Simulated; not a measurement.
# TiBr3: a trial structure relaxed

Aim: relax TiBr3 from this start, structure reported for this formula (P-1, No. 2), and see where it ends.

Method: DFT PBE, scalar-relativistic, plane waves, PAW.

### Step 1. The system as given

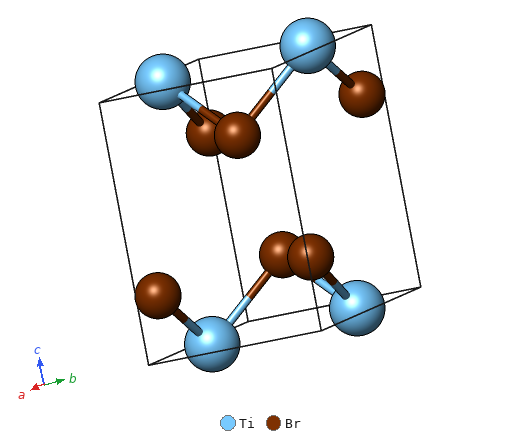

Start, viewed slightly off an axis; titanium blue, bromine brown. Atoms on the faces are drawn again on the opposite ones.

Cell or atoms stand a little off a more symmetric structure (R-3 at a tolerance of 0.3 Å), so results at this geometry aren't those of that ideal crystal.

Structure file:

```
CELL_PARAMETERS angstrom
6.42400 0.00000 0.00000
3.20732 5.58220 0.00000
3.19360 1.85874 6.22139
ATOMIC_POSITIONS crystal
Ti 0.33700 0.82550 0.99860
Ti 0.66300 0.17450 0.00140
Br 0.08110 0.92360 0.75830
Br 0.91890 0.07640 0.24170
Br 0.26160 0.41970 0.24320
Br 0.73840 0.58030 0.75680
Br 0.57580 0.76320 0.24170
Br 0.42420 0.23680 0.75830
```

### Step 2. Quick check of gap, pressure and forces

Input file input.yaml:

```yaml
crystal:
  lattice:
    - [6.424, 0.0, 0.0]
    - [3.20732, 5.5822, 0.0]
    - [3.1936, 1.85874, 6.22139]
  atoms:
    - { symbol: Ti, position: [0.337, 0.8255, 0.9986], spin: 1.0 }
    - { symbol: Ti, position: [0.663, 0.1745, 0.0014], spin: 1.0 }
    - { symbol: Br, position: [0.0811, 0.9236, 0.7583] }
    - { symbol: Br, position: [0.9189, 0.0764, 0.2417] }
    - { symbol: Br, position: [0.2616, 0.4197, 0.2432] }
    - { symbol: Br, position: [0.7384, 0.5803, 0.7568] }
    - { symbol: Br, position: [0.5758, 0.7632, 0.2417] }
    - { symbol: Br, position: [0.4242, 0.2368, 0.7583] }
basis:
  ecutwfc: 420
kpoints:
  mp_grid: { grid: [4, 4, 4] }
hamiltonian:
  xc: pbe
scf:
  occupations: { method: gaussian, width: 0.1 }
  lower_state_search: "off"
output:
  forces: true
  stress: true
  eigenvalues: true
  populations: true
magnetization:
  spin_polarized: true
```

Command:

```bash
dft run input.yaml --threads 4 --pin off --max-ram 10240MiB --backend cpu --events-out ev --progress --plain --runs-dir out
```

The program printed, cut to the lines that bear on the results:

```text
[...]
SCF converged after 20 iterations
Magnetization: 2.0000 μB (34.0000 up, 32.0000 down)
Absolute magnetization: 2.2601 μB (∫|ρ↑−ρ↓|, with the PAW one-centre terms)
Spin contamination: 0.0230 ħ² per cell (⟨S²⟩ above its minimum at these occupations)
[...]
Free energy (F): -21708.147669 eV
[...]
E sigma→0 (E₀):  -21708.132387 eV
Entropy (-TS):   -0.030564 eV (-3.821 meV/atom)
Fermi energy:    5.377943 eV
[...]
--- Forces (eV/Å), atoms counted from 1 ---
  atom   1  Ti     0.00045031     0.04232677     0.03822394
  atom   2  Ti    -0.00045031    -0.04232677    -0.03822394
  atom   3  Br     0.02142637     0.12316201     0.17648067
[...]
  atom   7  Br    -0.07856053     0.11536811    -0.21266361
  atom   8  Br     0.07856053    -0.11536811     0.21266361
[...]
--- Stress (GPa, compression-positive) ---
        0.081823       0.033559      -0.136451
        0.033560      -0.169202       0.012858
       -0.136450       0.012859       0.624208
  P = ⅓ Tr σ = 0.1789 GPa (1.789 kbar)
--- Band table (eV; the first three rows and the last of 72) ---
[...]
--- Löwdin populations: 8 sites ---
  site symbol       q [e]    m [muB]
     0     Ti     11.2222     1.0465
     1     Ti     11.2222     1.0465
     2     Br      7.2171    -0.0213
     3     Br      7.2171    -0.0213
     4     Br      7.1836    -0.0237
     5     Br      7.1836    -0.0237
     6     Br      7.2242    -0.0209
     7     Br      7.2242    -0.0209
  spilling = 0.004634 (of n_electrons = 66.000000)
```

It took 22 s on 4 threads of Intel Xeon Platinum 8375C at 2.90GHz (Ice Lake), shared host; peak memory 0.97 GiB.

Per atom:

| atom | moment in the atom's sphere (μB) | Löwdin electrons |
| --- | --- | --- |
| Ti1 | 0.82 | 11.22 |
| Ti2 | 0.82 | 11.22 |
| Br3 | -0.01 | 7.22 |
| Br4 | -0.01 | 7.22 |
| Br5 | -0.01 | 7.18 |
| Br6 | -0.01 | 7.18 |
| Br7 | -0.01 | 7.22 |
| Br8 | -0.01 | 7.22 |

The Löwdin counts miss 0.31 of the 66 electrons, which the atomic orbitals do not span, so they are no charges.

Read-out: pressure 0.2 GPa, largest force 0.25 eV/Å, gap on this mesh none (metal). By this gap the next run takes a mesh of 8×8×6.

[end of part 1 of 3]
